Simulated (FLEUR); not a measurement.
# Energy of Ca along an even scaling of the cell

System: Ca (I4/mmm, 1 atom in the cell).
Method: Kohn-Sham DFT of a periodic cell, PBE, all-electron, no spin polarisation (FLEUR MaX-R8.1 (later development tree)).

The 7 runs differ only in the geometry, by an even scaling of the cell at fixed fractional positions. The structure derives from a Materials Project entry.

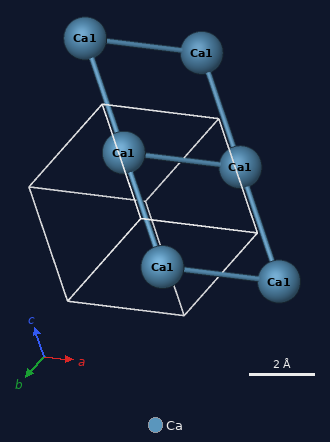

Figure 1. The structure of run 4 (ball-and-stick view of the cell of the calculation, repeated 2 × 1 × 2, seen at an oblique angle; atoms are numbered from 1 in the order of the input).

**Input of run 4**
```
<?xml version="1.0" encoding="UTF-8" standalone="no"?>
<fleurInput fleurInputVersion="0.39">
   <comment>
      Ca                                                                                                  
   </comment>
   <calculationSetup>
      <cutoffs Kmax="4.1" Gmax="12.7" GmaxXC="12.7" numbands="0"/>
      <scfLoop itmax="60" minDistance="0.00001" maxIterBroyd="15" imix="Anderson" alpha="0.05" precondParam="0.0" spinf="2.0" sdNocoIR="T"/>
      <coreElectrons ctail="T" frcor="F" kcrel="0" coretail_lmax="0"/>
      <xcFunctional name="pbe" relativisticCorrections="F"/>
      <magnetism jspins="1"/>
      <soc l_soc="F" theta="0.0" phi="0.0" spav="F"/>
      <expertModes spex="0" secvar="F"/>
      <geometryOptimization l_f="T" forcealpha="1.0" forcemix="BFGS" epsdisp="0.0005" epsforce="0.0002"/>
      <ldaU l_linMix="F" mixParam="0.05" spinf="1.0"/>
   </calculationSetup>
   <cell>
      <bzIntegration valenceElectrons="10.0" mode="hist" fermiSmearingEnergy="0.00183747">
         <kPointListSelection listName="default-1"/>
         <!-- k-points included here -->
         <xi:include xmlns:xi="http://www.w3.org/2001/XInclude" href="kpts.xml"> </xi:include>
      </bzIntegration>
      <!-- symmetry operations included here -->
      <xi:include xmlns:xi="http://www.w3.org/2001/XInclude" href="sym.xml"> </xi:include>
      <bulkLattice scale="1.0">
         <bravaisMatrix>
            <row-1>   -4.1672333164289439     4.1672333164289439     4.1500555290779655</row-1>
            <row-2>    4.1672333164289439    -4.1672333164289439     4.1500555290779655</row-2>
            <row-3>    4.1672333164289439     4.1672333164289439    -4.1500555290779655</row-3>
         </bravaisMatrix>
      </bulkLattice>
   </cell>
   <atomSpecies>
      <species name="Calcium (Ca)" element="Ca" atomicNumber="20">
         <mtSphere radius="2.66" gridPoints="879" logIncrement="0.014"/>
         <atomicCutoffs lmax="11" lnonsphr="8"/>
         <electronConfig flipSpins="F">
            <coreConfig>(1s1/2) (2s1/2) (2p1/2) (2p3/2)</coreConfig>
            <valenceConfig>(3s1/2) (3p1/2) (3p3/2) (4s1/2)</valenceConfig>
         </electronConfig>
         <energyParameters s="4" p="3" d="3" f="4"/>
         <lo type="SCLO" l="0" n="3" eDeriv="0"/>
         <lo type="HELO" l="1" n="4" eDeriv="0"/>
         <lo type="HELO" l="1" n="4" eDeriv="1"/>
         <lo type="SCLO" l="2" n="3" eDeriv="2"/>
         <lo type="SCLO" l="3" n="4" eDeriv="2"/>
      </species>
   </atomSpecies>
   <atomGroups>
      <atomGroup species="Calcium (Ca)">
         <relPos label="                   1">1.000/2.000 1.000/2.000 .0000000000</relPos>
         <force calculate="T" relaxXYZ="TTT"/>
      </atomGroup>
   </atomGroups>
   <output dos="F" band="F" slice="F">
      <checks vchk="F" cdinf="F"/>
      <bandDOS minEnergy="-.5*Htr" maxEnergy="0.5*Htr" sigma="0.015" storeEVData="T"/>
      <vacuumDOS vacdos="F" integ="F" star="F" nstars="0" locx1="0.0" locy1="0.0" locx2="0.0" locy2="0.0" nstm="0" tworkf="0.0"/>
      <unfoldingBand unfoldBand="F" supercellX="1" supercellY="1" supercellZ="1"/>
      <plotting iplot="0" polar="F">
         <plot TwoD="T" vec1="  1.0  0.0  0.0" vec2="  0.0  1.0  0.0" vec3="  0.0  0.0  1.0" zero="  0.0  0.0  0.0" file="plot"/>
      </plotting>
      <chargeDensitySlicing numkpt="0" minEigenval="0.0" maxEigenval="0.0" nnne="0" pallst="F"/>
      <specialOutput eonly="F"/>
      <moessbauerParams electricFieldGradient="T" isomerShift="T" coreHyperfine="T" valenceHyperfine="T"/>
      <magneticCircularDichroism mcd="F" energyLo="-10.0" energyUp="0.0"/>
   </output>
  <!-- We include the file relax.xml here to enable relaxations (see documentation) -->
  <xi:include xmlns:xi="http://www.w3.org/2001/XInclude" href="relax.xml"> <xi:fallback/> </xi:include>
</fleurInput>
```

Command:
```bash
inpgen -f crystal.txt -profile fastHighL; fleur_MPI
```

Run 5 has the same physical settings and fractional positions; its lattice vectors (Å) are:
```
  -2.219809    2.219809    2.210659
   2.219809   -2.219809    2.210659
   2.219809    2.219809   -2.210659
```

**Results, with one run withheld**

```tsv
run	volume per atom (Å³)	free energy per atom, from the lowest run given (meV)
1	40.155	5.33
2	41.009	1.69
3	41.864	0.00
4	42.718	0.15
5	43.573	?
6	44.427	5.47
7	45.281	10.40
```

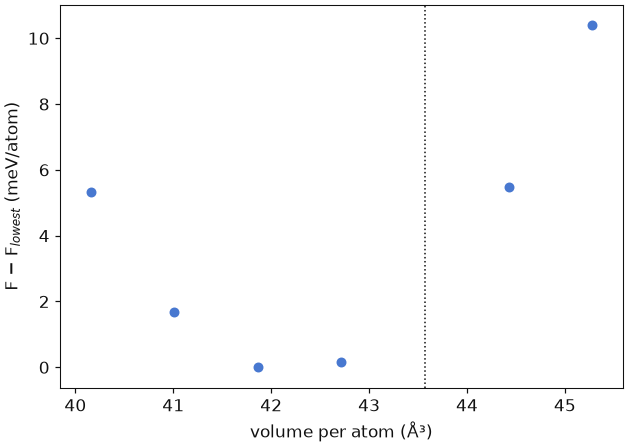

Figure 2. Free energy per atom of the runs given; the dotted line marks run 5.

Estimate the energy of run 5 from the others.

A cubic polynomial in V^(−2/3) (the Birch–Murnaghan form), fitted to the 6 runs given, misses them by under 0.01 meV per atom. With x = V^(−2/3) − 0.08210 Å⁻², it reads F = −0.046421 − 549.33 x + 7.2656e+05 x² − 6.7526e+06 x³ (meV per atom). At run 5 it gives 2.01 meV per atom, and the run itself gives 2.02. The fit has its minimum at 42.216 Å³ per atom, where V d²F/dV² gives 16.5 GPa. Cell shape and fractional positions are held, so this is the stiffness under even scaling; the relaxed bulk modulus wasn't computed.

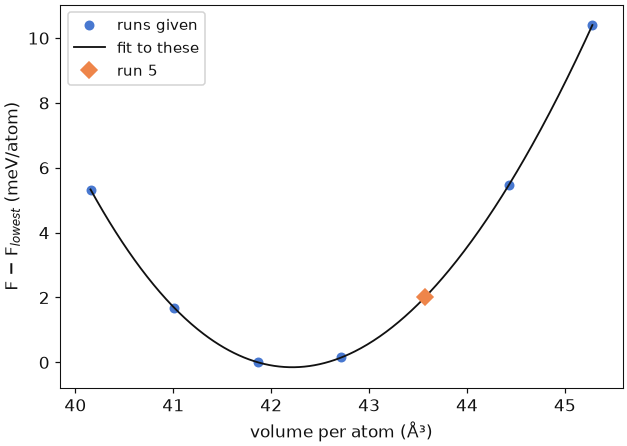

Figure 3. The fit and the withheld run.

**Output (run 5)**
```
Welcome to FLEUR        (www.flapw.de)
      MaX-Release 8.1          (www.max-centre.eu)

 ========== k-point set info ==========
 Selected k-point list: default-1
 k-point list type: mesh
 9 x 9 x 9
 Number of k points: 75

 ------------Calculation Setup---------------------------
 Number of MPI-tasks      :            1
 Number of PE/node        :            1
 Number of OMP-threads    :            1
 Most efficient MPI parallelization for:
           1           3           5          15          25          75
 Additional eigenvalue parallelization possible
 Number of basis functions:          397
 Approximate size of matrices (H+S) per k-point:         0.002 GB
 --------------------------------------------------------

 Iteration:     1   Distance:       1.82515480 me/bohr^3

 Iteration:     2   Distance:       1.72507730 me/bohr^3

 Iteration:     3   Distance:       0.62643706 me/bohr^3

 Iteration:     4   Distance:       0.15547312 me/bohr^3

 Iteration:     5   Distance:       0.11775444 me/bohr^3

 Iteration:     6   Distance:       0.00598510 me/bohr^3

 Iteration:     7   Distance:       0.00499553 me/bohr^3

 Iteration:     8   Distance:       0.00017820 me/bohr^3

 Iteration:     9   Distance:       0.00019123 me/bohr^3

 Iteration:    10   Distance:       0.00001472 me/bohr^3

 Iteration:    11   Distance:       0.00000128 me/bohr^3

 ********************************************************************
 Run finished successfully
 Stop message:
   all done
 ********************************************************************
```

Wall time of the runs: PBE equation of state (6 runs), 28 to 35 s each; PBE single point, 50 s. They ran on one thread of Arm Neoverse V1. This isn't a like-for-like benchmark. The hosts were shared with other jobs.
